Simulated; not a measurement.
# Atoms in KNbF₆

KNbF₆ in the tetragonal space group P4₂/mcm; a = 5.361 Å and c = 10.075 Å. The picture shows the structure after relaxing cell and atoms with PBE.

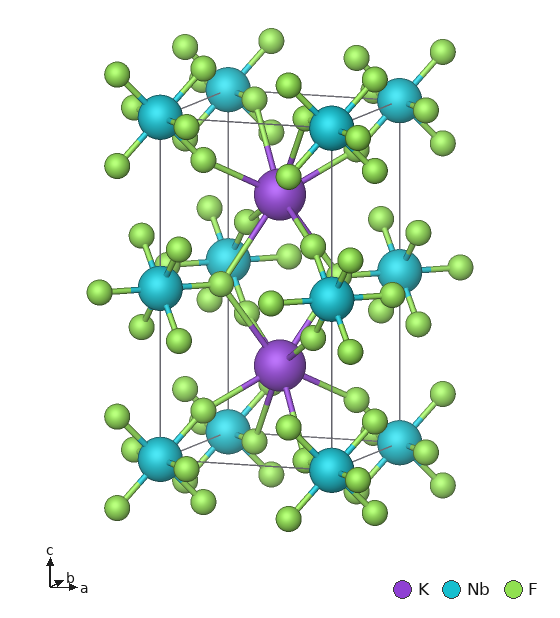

The frame is the conventional cell. Atoms beyond the cell are drawn where they complete the neighbours of those inside.

## Read from the plot

1. How many F atoms surround each K, and how far away?
2. How many F atoms surround each Nb, and how are they arranged?

## Answers

1. Eight F, four at 2.69 Å and four at 3.14 Å.
2. Six F, at the corners of a regular octahedron, 1.92 Å away.

The structure is taken as given: this run doesn't tell whether it is the form that the compound takes at room conditions.

The run (cell relaxation, PBE, KNbF6, 16 atoms, k-mesh 5×5×3, cutoff 420 eV) took 2.8 min on 1 thread of Arm Neoverse V1, shared host.
